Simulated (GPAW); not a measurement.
Consider GaP (R-3m).

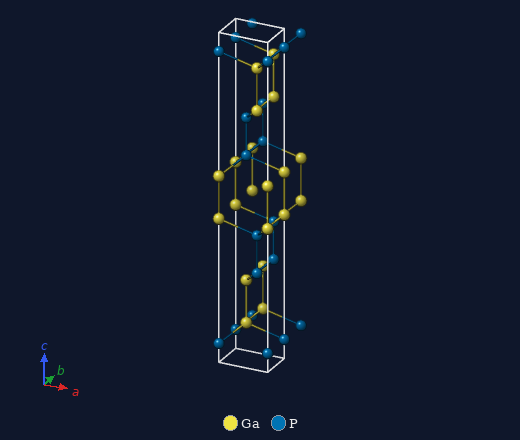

The structure (gallium yellow, phosphorus blue). Bonds to atoms that aren't drawn are left out. 1×2×1 conventional cells are drawn. Some periodic images of atoms are drawn too.

```
Ga P
1.0
     1.94302    1.12180    6.43081
    -1.94302    1.12180    6.43081
     0.00000   -2.24360    6.43081
Ga P
2 2
Cartesian
  0.0000 0.0000 10.8930
  0.0000 0.0000 8.3994
  0.0000 0.0000 18.1853
  0.0000 0.0000 1.1072
```

Absorber: atom 1, with 3 P at 2.40 Å and 1 Ga at 2.49 Å (distorted tetrahedral, site symmetry 3m). Method: GPAW, LDA, full core hole (charged cell), 12-atom cell with 6.7 Å between holes, 5×5×4 k points, dipole transitions, Gaussian full width 1.82 eV up to 4 eV, rising linearly to 3.5 eV at 25 eV.

**Question.** Predict the near-edge structure at the Ga K edge.

Main maxima up to 28 eV above the zero (height): 3.2 eV (1.64), 11.4 eV (1.11), 17.2 eV (0.85) and 27.2 eV (0.88). A K edge sees empty p states on the absorber. 

The Ga K spectrum (energy from the lowest empty level; intensity scaled to a mean of 1 over the first 20 eV; polarised curves are means over the symmetry-equivalent atoms):

```tsv
E (eV)	isotropic	ε ⊥ c	ε ∥ c
-2.0	0.00	0.00	0.00
-0.5	0.11	0.13	0.08
1.0	0.78	0.84	0.65
2.5	1.50	1.65	1.20
4.0	1.43	1.60	1.10
5.5	1.06	1.00	1.19
7.0	0.97	0.91	1.11
8.5	0.96	0.91	1.08
10.0	1.04	1.03	1.06
11.5	1.11	1.11	1.09
13.0	0.96	0.97	0.94
14.5	0.80	0.79	0.80
16.0	0.82	0.80	0.87
17.5	0.85	0.84	0.88
19.0	0.83	0.84	0.82
20.5	0.79	0.81	0.74
22.0	0.72	0.75	0.68
23.5	0.72	0.74	0.69
25.0	0.80	0.79	0.82
26.5	0.87	0.84	0.93
28.0	0.87	0.85	0.91
```

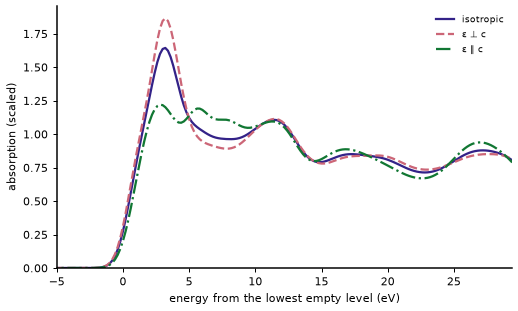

The Ga K edge.

The script folds with a Gaussian, whereas the core hole's own line is a Lorentzian, so the onset is too steep and the first peak too high. The structure is a computed Materials Project entry and may be a hypothetical form.

Run times and hardware (GPAW, LDA, GaP, cutoff 430 eV), all on 4 MPI ranks of Arm Neoverse V2, shared host:

| run | atoms | k-mesh | spectrum's k-mesh | empty bands | core hole | wall time |
| --- | --- | --- | --- | --- | --- | --- |
| SCF | 4 | 8×8×8 | – | – | – | 45 s |
| core-level spectrum | 12 | 3×3×3 | 5×5×4 | 153 | FCH | 3.7 min |

[Banner, clock and machine lines of the logs are left out without a mark of their own.]

[Logs are printed without paths, hosts, clocks, repeated set-up lines and the standing remarks that a program may print on its own settings, such as how far it seeks lower states.]

[Hosts, paths, dates, database ids (printed as entryN), source tags and the programs' standing remarks are cut or masked in the printed files.]

[Lists of maxima count a maximum above −3 eV only where it reaches 4 % of the highest in the window and stands out from its surroundings by 2 % of it (1.5 % where it reaches 55 %); shoulders and weaker maxima are passed over, and of the rest the first, up to two pre-edge ones and the few strongest are named.]
